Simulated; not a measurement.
# Single-point calculation, with input and output: WH₂O₄

The run: single-point calculation of WH₂O₄. Method and program: UKS PBE-d4/def2-TZVP.

Some settings of this run were made unusual or wrong on purpose. The geometry comes from this level: PBE-D4/def2-SVP.

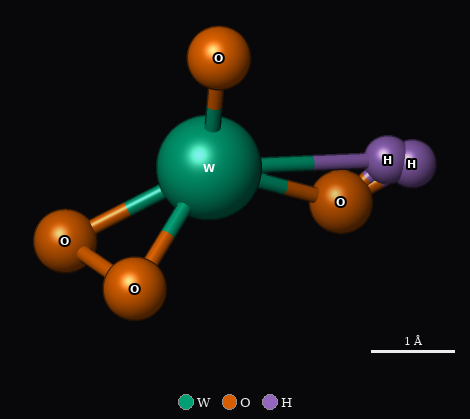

*The structure (ball-and-stick view, seen at a tilt). Sticks mark near contacts.*

Bond lengths as drawn: H–H 0.30 Å, H–O 0.76 to 0.97 Å, H–W 2.34 Å, O–O 1.46 Å and O–W 1.71 to 1.96 Å.

**Input file**
```yaml
crystal:
  periodic: [false, false, false]
  atoms:
    - {symbol: W, position_ang: [0.137561, -0.117835, 0.154492]}
    - {symbol: O, position_ang: [1.609419, 1.140952, 0.432450]}
    - {symbol: O, position_ang: [0.375614, -1.755168, 0.597494]}
    - {symbol: O, position_ang: [0.712329, 1.033239, 1.573531]}
    - {symbol: O, position_ang: [-1.551999, 0.258910, -0.598660]}
    - {symbol: H, position_ang: [-1.983278, -0.334178, -0.800562]}
    - {symbol: H, position_ang: [-2.283278, -0.334178, -0.850562]}
basis:
  gaussian: {orbitals: def2-TZVP}
magnetization: {spin_polarized: true, initial_magnetization: 0}
hamiltonian: {xc: {name: PBE}, dispersion: d4}
output: {forces: true}
```

Run on 4 threads of Arm Neoverse V2, 23 GiB of memory available, shared host.

Run as:
```bash
dft run in.yaml --threads 4 --pin off --events-out ev --progress --plain --max-ram 3916MiB
```

**What the program printed**
```
Functional definition: PBE
  name "PBE"
  cite "Perdew, Burke & Ernzerhof, Phys. Rev. Lett. 77, 3865 (1996) doi:10.1103/PhysRevLett.77.3865"
  parent pbe
  parameter kappa = 0.804
  parameter beta = 0.06672455060314922
  exchange = pbe_x(kappa = kappa, mu = beta*pi^2/3)
  correlation = pbe_c(beta = beta)
1016 factors; their error is unknown
mean field evaluation 1: about -9978.1452 eV, gradient 9.9e1 eV
mean field evaluation 2: about -9571.1234 eV, gradient 2.9e2 eV
mean field evaluation 4: about -9923.1735 eV, gradient 1.4e2 eV
mean field evaluation 8: about -10019.4279 eV, gradient 3.5e-1 eV
mean field evaluation 16: about -10019.4743 eV, gradient 1.1e0 eV
mean field evaluation 32: about -10017.5451 eV, gradient 6.8e0 eV
mean field -10019.53364250 eV, -368.2110698781 hartree, gradient 2.0e-5 eV, S^2 0.493292; 7 other end points of the search recorded, 0 dependent functions left out
the calculation of the forces begins
reference -10019.53369535 eV, -368.2110718204 hartree; 24, 24 occupied and 152, 152 virtual orbitals, 1016 factors
Total energy: -10019.68108159 eV, -368.2164881647 hartree
Atom 0 at     0.137561    -0.117835     0.154492 Å, force     3.395525    -0.099855     3.126278 eV/Å
Atom 1 at     1.609419     1.140952     0.432450 Å, force     0.180088    -0.248037    -0.318471 eV/Å
Atom 2 at     0.375614    -1.755168     0.597494 Å, force     0.011133     0.128571    -0.494532 eV/Å
Atom 3 at     0.712329     1.033239     1.573531 Å, force    -0.058760    -0.201277    -0.353009 eV/Å
Atom 4 at    -1.551999     0.258910    -0.598660 Å, force    14.930015    23.703820     6.417802 eV/Å
Atom 5 at    -1.983278    -0.334178    -0.800562 Å, force    99.572951   -20.356182    12.025474 eV/Å
Atom 6 at    -2.283278    -0.334178    -0.850562 Å, force  -118.030951    -2.927039   -20.403543 eV/Å
Dipole moment:    -0.814699    -0.019246    -0.493925 e Å
```

**Outcome**

```json
{"quantity": "outcome", "value": "converged"}
{"quantity": "total energy", "value": "−10019.6811 eV"}
{"quantity": "mean-field energy", "value": "−10019.5337 eV"}
{"quantity": "dispersion energy", "value": "−0.1474 eV"}
{"quantity": "⟨S²⟩", "value": "0.493"}
{"quantity": "SCF solution under orbital rotations", "value": "stable"}
{"quantity": "largest force (length of the vector)", "value": "119.817 eV/Å"}
{"quantity": "dipole moment", "value": "4.58 D"}
{"quantity": "wall time", "value": "10 s (CPU time 38 s)"}
{"quantity": "peak memory", "value": "0.43 GiB"}
```

A setting was made wrong on purpose: two atoms are placed far too close. The run converged all the same; its numbers are those of the faulty input and shouldn't be used. ⟨S²⟩ is 0.49 against 0.00 for a pure state: the solution is spin-contaminated.
